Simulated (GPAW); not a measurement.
**F K ELNES/XANES of CaF2 (Fluorite, Fm-3m) from DFT**

Aim: the dependence of the F K near-edge features of CaF2 (Fluorite, Fm-3m) on volume.

Main program and level: GPAW 26.7.0; X-ray absorption from dipole matrix elements to empty bands, plane-wave PAW PBE.

### Step 1. Starting point

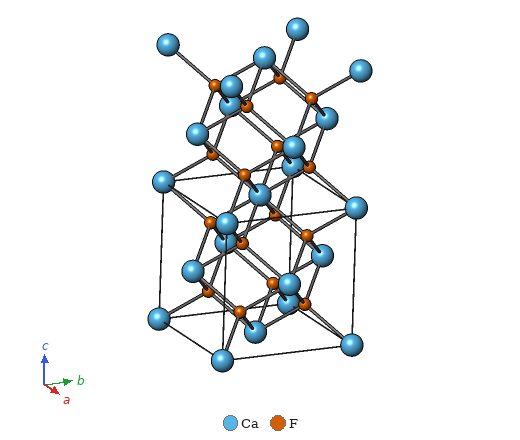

Start, viewed slightly off an axis; calcium blue, fluorine orange. 1×1×2 cells are drawn. This picture shows the conventional cell, with its axes. Some periodic images of atoms are drawn too.

### Step 2. The field without a hole

The ground state comes first: it tells whether the system has a gap, which decides how the excited electron is treated.

Contents of scf.py:

```python
import numpy as np
from ase import Atoms
from ase.parallel import parprint, paropen
from gpaw import GPAW, PW, FermiDirac, Mixer, MixerDif, setup_paths
from gpaw.test import gen
setup_paths.insert(0, '.')
gen('F', name='nch1s', xcname='PBE', corehole=(1, 0, 0), write_xml=True)
from gpaw.mpi import world
world.barrier()

atoms = Atoms('CaF2',
    cell=[[0, 2.731, 2.731],
     [2.731, 0, 2.731],
     [2.731, 2.731, 0]],
    scaled_positions=[[0, 0, 0],
     [0.75, 0.75, 0.75],
     [0.25, 0.25, 0.25]],
    pbc=True)
atoms.calc = calc = GPAW(legacy_gpaw=True, mode=PW(500, force_complex_dtype=True), xc='PBE', setups={1: 'nch1s'},
    kpts={'size': (8, 8, 8), 'gamma': True}, occupations=FermiDirac(0.05),
    charge=0, mixer=Mixer(0.1, 5, 50), maxiter=150,
    convergence={'density': 0.0001, 'eigenstates': 1e-6}, txt='scf.txt')
energy = atoms.get_potential_energy() + calc.get_reference_energy()
ef = calc.get_fermi_level()
out = dict(energy=energy, fermi=ef, forces=atoms.get_forces().tolist())
parprint(f'all-electron energy {energy:.4f} eV, Fermi level {ef:.4f} eV')
ev = np.array([[calc.get_eigenvalues(k, s) for k in range(len(calc.get_ibz_k_points()))] for s in range(calc.get_number_of_spins())])
out['homo'], out['lumo'], out['counts'] = ev[ev < ef].max(), ev[ev > ef].min(), sorted(set((ev < ef).sum((0, 2)).tolist()))
out['filled'] = (ev[:, 0] < ef).sum(1).tolist()
import json
with paropen('out.json', 'w') as f:
    json.dump(out, f)
```

Command:

```
$ OMP_NUM_THREADS=1 mpirun -n 4 gpaw python scf.py
```

Numbers of over 12 decimals in the logs are rounded to 6 here.

What it wrote:

```text
Input parameters:
  convergence: {density: 0.0001,
                eigenstates: 1e-06}
  kpts: {gamma: True,
         size: (8, 8, 8)}
  maxiter: 150
  mixer: {backend: pulay,
          beta: 0.1,
          method: separate,
          nmaxold: 5,
          weight: 50}
  mode: {ecut: 500.0,
         force_complex_dtype: True,
         name: pw}
  occupations: {fixmagmom: False,
                name: fermi-dirac,
                width: 0.05}
  setups: {1: nch1s}
  xc: PBE

Initialize ...

[... PAW data sets ...]

Reference energy: -23939.030944  # eV

Spin-paired calculation

[... convergence settings ...]
Symmetries present (total): 24
  [... symmetry matrices ...]

512 k-points: 8 x 8 x 8 Monkhorst-Pack grid + [1/16,1/16,1/16]
29 k-points in the irreducible part of the Brillouin zone
       k-points in crystal coordinates                weights
   0:     0.00000000    0.00000000    0.00000000          1/512
   1:     0.12500000    0.12500000    0.00000000          6/512
   2:     0.12500000    0.12500000    0.12500000          8/512
   3:     0.25000000    0.12500000    0.12500000         12/512
   4:     0.25000000    0.25000000    0.00000000          6/512
   5:     0.25000000    0.25000000    0.12500000         24/512
   6:     0.25000000    0.25000000    0.25000000          8/512
   7:     0.37500000    0.25000000   -0.37500000         24/512
   8:     0.37500000    0.25000000    0.12500000         24/512
   9:     0.37500000    0.25000000    0.25000000         24/512
          ...
  28:     0.50000000    0.50000000    0.50000000          4/512

Wave functions: Plane wave expansion
  Cutoff energy: 500.000 eV
  Number of coefficients (min, max): 1007, 1056
  Pulay-stress correction: 0.000000 eV/Ang^3 (de/decut=0.000000)
  Using FFTW library
  Wavefunction extrapolation:
    Improved wavefunction reuse through dual PAW basis

Occupation numbers: Fermi-Dirac:
  width: 0.0500  # eV

Eigensolver
   Davidson(niter=2)

Densities:
  Coarse grid: 20*20*20 grid
  Fine grid: 40*40*40 grid
  Total Charge: 0.000000

Density mixing:
  Method: separate
  Backend: pulay
  Linear mixing parameter: 0.1
  old densities: 5
  Width of damping distribution: 1.1
  Damping of long wavelength oscillations: 50

[... Hamiltonian set-up ...]
Number of atoms: 3
Number of atomic orbitals: 13
Number of bands in calculation: 13
Number of valence electrons: 24
Bands to converge: occupied

... initialized

Initializing position-dependent things.

Density initialized from atomic densities
Creating initial wave functions:
  13 bands from LCAO basis set

                    F

           F

       Ca

Atomic positions and initial magnetic moments

Positions:
   0 Ca     0.000000    0.000000    0.000000    ( 0.0000,  0.0000,  0.0000)
   1 F      4.096500    4.096500    4.096500    ( 0.0000,  0.0000,  0.0000)
   2 F      1.365500    1.365500    1.365500    ( 0.0000,  0.0000,  0.0000)

Unit cell:
           periodic     x           y           z      points  spacing
  1. axis:    yes    0.000000    2.731000    2.731000    20     0.1577
  2. axis:    yes    2.731000    0.000000    2.731000    20     0.1577
  3. axis:    yes    2.731000    2.731000    0.000000    20     0.1577

  Lengths:   3.862217   3.862217   3.862217
  Angles:   60.000000  60.000000  60.000000

Effective grid spacing dv^(1/3) = 0.1720

iter:   1   -17.840826
iter:   2   -17.432929   -0.89  -1.18
iter:   3   -17.050191   -0.55  -1.28
iter:   4   -17.246867   -0.81  -1.49
iter:   5   -17.112534   -1.38  -1.75
iter:   6   -17.114256   -2.47  -2.59
iter:   7   -17.115826c  -3.14  -2.83
iter:   8   -17.114340c  -3.39  -2.69
iter:   9   -17.114324c  -4.15  -3.23
iter:  10   -17.114330c  -5.92  -3.51
iter:  11   -17.114392c  -4.08  -3.52
iter:  12   -17.114330c  -5.30  -3.45
iter:  13   -17.114356c  -5.48  -3.88
iter:  14   -17.114322c  -4.95  -3.61
iter:  15   -17.114326c  -7.22c -4.11c

Converged after 15 iterations.

Dipole moment: (-0.000000, -0.000000, -0.000000) |e|*Ang

Energy contributions relative to reference atoms: (reference = -23939.030944)

Kinetic:        +20.362000
Potential:      -18.568307
External:        +0.000000
XC:             -18.787151
Entropy (-ST):   -0.000000
Local:           -0.120868
SIC:             +0.000000
--------------------------
Free energy:    -17.114326
Extrapolated:   -17.114326

Showing only first 2 kpts
 Kpt  Band  Eigenvalues  Occupancy
  0    10      0.71454    2.00000
  0    11      0.71454    2.00000
  0    12      8.24230    0.00000

  1    10      0.72189    2.00000
  1    11      0.72273    2.00000
  1    12      8.77441    0.00000

Fermi level: 3.13287

Gap: 7.285 eV
Transition (v -> c):
  (s=0, k=24, n=11, [0.50, 0.50, 0.00]) -> (s=0, k=0, n=12, [0.00, 0.00, 0.00])
Direct/indirect transitions are different
Direct gap: 7.528 eV
Transition at: (s=0, k=0, n=11, [0.00, 0.00, 0.00])

Forces in eV/Ang:
  0 Ca    0.00000   -0.00000   -0.00000
  1 F     0.00000   -0.00000   -0.00000
  2 F     0.00000   -0.00000    0.00000
Scalar-relativistic atomic PBE calculation for F (Fluorine, Z=9)
Core hole in 1s state (1s occupation: 2.0)
300 radial gridpoints.
|------------------------------------------------|
|------------------------------------------------|
[... the atom generator's iteration count ...]

Energy contributions:
-------------------------
Kinetic:      +99.650231
XC:           -10.213739
Potential:   -189.177126
-------------------------
Total:        -99.740635

state      eigenvalue         ekin         rmax
-----------------------------------------------
1s^2.0 :   -24.376589    37.227293        0.114
2s^2.0 :    -1.098729     4.184364        0.764
2p^5.0 :    -0.408283     3.365383        0.707
-----------------------------------------------
(units: Bohr and Hartree)

Generating PAW setup
Kinetic energy of the core from tauc = 74.529793
Cutoffs:
rc(s)=1.200
rc(p)=1.200
rc(d)=1.200
rc(vbar)=1.080
rc(comp)=1.200
rc(nct)=1.200

Kinetic energy of the core states: 74.454586
Charge: 0.0
Core electrons: 2.0
Valence electrons: 7.0
Pseudo-core charge: 0.000368
Shape function alpha=6.944
Pseudo-electron charge 6.025586
state    eigenvalue         norm
--------------------------------
2s(2) :    -1.098729     1.064204
*s    :    -0.098729
2p(5) :    -0.408283     0.779362
*p    :     0.591717
*d    :     0.000000
--------------------------------

Diagonalizing with gridspacing h=0.050

state   all-electron     PAW
-------------------------------
2s:      -1.098729    -1.100423
2p:      -0.408283    -0.410405
*d:                    0.052031
*f:                    0.079032
-------------------------------
all-electron energy -23956.1453 eV, Fermi level 3.1329 eV
```

Run time: 5.2 s. Hardware: 4 MPI ranks of Intel Xeon Platinum 8488C (Sapphire Rapids), shared host; peak memory 0.17 GiB.

The mesh shows a gap of 7.28 eV, so the hole is first treated in a charged cell, without the excited electron.

### Step 3. Supercell without a hole, the energy reference

The photon energy needs a difference of total energies, so the cell and mesh of the coming hole run are first run without a hole.

Edit scf.py of step 2 so:

```diff
@@ -10,12 +10,21 @@
 
-atoms = Atoms('CaF2',
-    cell=[[0, 2.731, 2.731],
-     [2.731, 0, 2.731],
-     [2.731, 2.731, 0]],
+atoms = Atoms('Ca4F8',
+    cell=[[0, -5.462, 0],
+     [-5.462, 0, 0],
+     [0, 0, -5.462]],
     scaled_positions=[[0, 0, 0],
+     [0.5, 0, 0.5],
+     [0, 0.5, 0.5],
+     [0.5, 0.5, 0],
+     [0.25, 0.25, 0.25],
+     [0.75, 0.25, 0.75],
+     [0.25, 0.75, 0.75],
+     [0.75, 0.75, 0.25],
      [0.75, 0.75, 0.75],
-     [0.25, 0.25, 0.25]],
+     [0.25, 0.75, 0.25],
+     [0.75, 0.25, 0.25],
+     [0.25, 0.25, 0.75]],
     pbc=True)
-atoms.calc = calc = GPAW(legacy_gpaw=True, mode=PW(500, force_complex_dtype=True), xc='PBE', setups={1: 'nch1s'},
-    kpts={'size': (8, 8, 8), 'gamma': True}, occupations=FermiDirac(0.05),
+atoms.calc = calc = GPAW(legacy_gpaw=True, mode=PW(500, force_complex_dtype=True), xc='PBE', setups={4: 'nch1s'},
+    kpts={'size': (3, 3, 3), 'gamma': True}, occupations=FermiDirac(0.02),
     charge=0, mixer=Mixer(0.1, 5, 50), maxiter=150,
```

What it wrote:

```text
Input parameters:
  convergence: {density: 0.0001,
                eigenstates: 1e-06}
  kpts: {gamma: True,
         size: (3, 3, 3)}
  maxiter: 150
  mixer: {backend: pulay,
          beta: 0.1,
          method: separate,
          nmaxold: 5,
          weight: 50}
  mode: {ecut: 500.0,
         force_complex_dtype: True,
         name: pw}
  occupations: {fixmagmom: False,
                name: fermi-dirac,
[...]
--------------------------------
2s(2) :    -1.098729     1.064204
*s    :    -0.098729
2p(5) :    -0.408283     0.779362
*p    :     0.591717
*d    :     0.000000
--------------------------------

Diagonalizing with gridspacing h=0.050

state   all-electron     PAW
-------------------------------
2s:      -1.098729    -1.100423
2p:      -0.408283    -0.410405
*d:                    0.052031
*f:                    0.079032
-------------------------------
all-electron energy -95824.5387 eV, Fermi level 3.1312 eV
[key lines of the parts left out:]
Converged after 15 iterations.
Dipole moment: (0.000000, 0.000000, 0.000000) |e|*Ang
Free energy:    -68.415393
Fermi level: 3.13123
```

Wall time 11 s (4 MPI ranks); peak memory 0.22 GiB.

Reference energy: -95824.539 eV with the cores included.

(Part 1 of 3 ends here.)

[Banner, clock and machine lines of the logs are left out without a mark of their own.]

[Logs are printed without paths, hosts, clocks, repeated set-up lines and the standing remarks that a program may print on its own settings, such as how far it seeks lower states.]

[Hosts, paths, dates, database ids (printed as entryN), source tags and the programs' standing remarks are cut or masked in the printed files.]

[Lists of maxima count a maximum above −3 eV only where it reaches 4 % of the highest in the window and stands out from its surroundings by 2 % of it (1.5 % where it reaches 55 %); shoulders and weaker maxima are passed over, and of the rest the first, up to two pre-edge ones and the few strongest are named.]
